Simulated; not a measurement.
**Run report: MgH₂Se, single-point calculation**

MgH₂Se, computed with RKS PBE-D4/def2-TZVPP.

The geometry comes from this level: PBE0-D4/def2-TZVP.

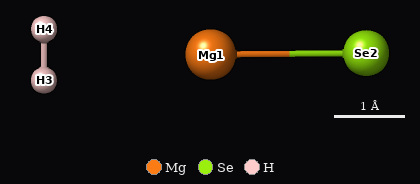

Figure 1. The structure (ball-and-stick view, seen at a tilt; atoms are numbered from 1 in the order of the input). Sticks mark near contacts. Bond lengths as drawn: H–H 0.75 Å and Mg–Se 2.25 Å.

### Input file
```yaml
crystal:
  periodic: [false, false, false]
  atoms:
    - {symbol: Mg, position_ang: [-0.266055, -0.310690, 0.059798]}
    - {symbol: Se, position_ang: [-0.287229, 1.139884, -1.659276]}
    - {symbol: H, position_ang: [-0.040563, -2.090849, 1.711378]}
    - {symbol: H, position_ang: [-0.467024, -1.614133, 2.110591]}
basis:
  gaussian: {orbitals: def2-TZVPP}
hamiltonian: {xc: pbe, dispersion: d4}
```

Launch command:
```bash
dft run in.yaml --threads 2 --pin off --events-out ev --progress --plain --max-ram 4352MiB
```

### What the program printed
```
Functional definition: PBE
  name "PBE"
  cite "Perdew, Burke & Ernzerhof, Phys. Rev. Lett. 77, 3865 (1996) doi:10.1103/PhysRevLett.77.3865"
  parent pbe
  parameter kappa = 0.804
  parameter beta = 0.06672455060314922
  exchange = pbe_x(kappa = kappa, mu = beta*pi^2/3)
  correlation = pbe_c(beta = beta)
793 factors; their error is unknown
mean field evaluation 1: about -70807.2262 eV, gradient 3.3e1 eV
mean field evaluation 2: about -70698.4178 eV, gradient 1.2e2 eV
mean field evaluation 4: about -70812.4398 eV, gradient 6.2e0 eV
mean field evaluation 8: about -70812.6166 eV, gradient 2.8e-1 eV
mean field evaluation 16: about -70812.5804 eV, gradient 4.1e-5 eV
mean field -70812.58038266 eV, -2602.3143305719 hartree, gradient 4.1e-5 eV, S^2 0.000000; 2 other end points of the search recorded, 0 dependent functions left out
reference -70812.58041839 eV, -2602.3143318849 hartree; 24, 24 occupied and 84, 84 virtual orbitals, 793 factors
Total energy: -70812.65218995 eV, -2602.3169694410 hartree
```

### Results in brief

- outcome: converged
- total energy: −70812.6522 eV
- mean-field energy: −70812.5804 eV
- dispersion energy: −0.0718 eV
- SCF solution under orbital rotations: stable
- hardware: 2 threads of Intel Xeon @ 2.50GHz, 31 GiB of memory available, shared host
- wall time: 1.8 s (CPU time 3.1 s)
- peak memory: 0.3 GiB
